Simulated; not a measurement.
# Direct or indirect: RbCl (Fm-3m)

```xyz
2
Lattice="0.0000 3.2740 3.2740 3.2740 0.0000 3.2740 3.2740 3.2740 0.0000" Properties=species:S:1:pos:R:3 pbc="T T T"
Rb    0.0000    0.0000    0.0000
Cl    3.2740    3.2740    3.2740
```

Method: PBE, independent particles, without spin-orbit coupling, line width 0.1 eV (Gaussian). The band structure gives a fundamental gap of 5.05 eV. The spectrum of vertical transitions near the edge:

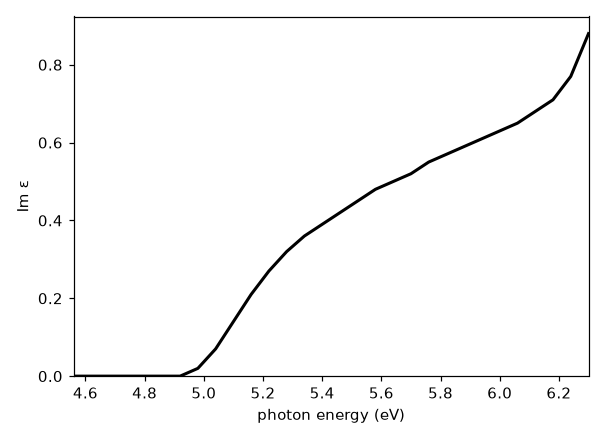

**Question.** Is the gap direct or indirect, and about where do vertical transitions set in?

**Answer.** Direct: the band path has its least direct gap at the fundamental one, 5.05 eV, and the curves rise from there. Lines are broadened by 0.1 eV, which spreads the edge.

Run times and hardware (PBE, RbCl, 2 atoms, k-mesh 6×6×6, cutoff 420 eV), all on 4 threads of Intel Xeon Platinum 8488C (Sapphire Rapids), shared host:

| run | dense mesh | wall time |
| --- | --- | --- |
| SCF and bands | – | 0.58 s |
| SCF and optical response | 8×8×8 | 3.4 s |

[Logs are printed without paths, hosts, clocks, repeated set-up lines and the standing remarks that a program may print on its own settings, such as how far it seeks lower states.]
